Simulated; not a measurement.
# MnGaGe: magnetic order against temperature

MnGaGe in the tetragonal space group P4/nmm; a = 3.946 Å and c = 5.911 Å. Classical Heisenberg spins (768 of them), simulated by Monte Carlo with exchange couplings computed with PBEsol.

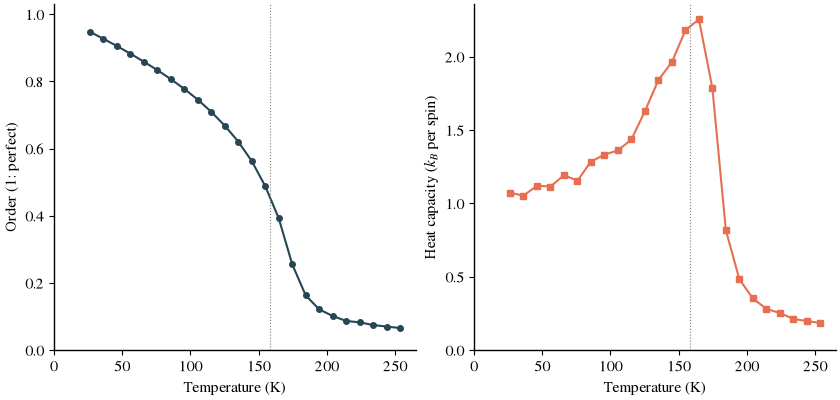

The heat capacity peaks near 158 K, where the ferromagnetic order breaks down; the grid of temperatures makes this uncertain by some 10 K. Mean-field theory with the same couplings puts the transition at 222 K, about 40 % higher, because it leaves out the fluctuations of neighbouring spins. Couplings and temperature belong to the order that was computed; the real material may order differently. Above the peak a little order remains because the simulated piece of crystal is finite, and the scatter of the points is statistical. Towards low temperature the heat capacity tends to one k_B per spin, not to zero: the spins are classical vectors.

The structure is taken as given: this run doesn't tell whether it is the form that the compound takes at room conditions.

Cost of the run (SCF, exchange couplings and bands, from a saved state, PBEsol, spin-polarised, MnGaGe, 6 atoms, k-mesh 10×10×6, cutoff 420 eV): 40 min of wall time on 4 threads of Arm Neoverse V1, shared host. The earlier runs whose files it reads are not counted.
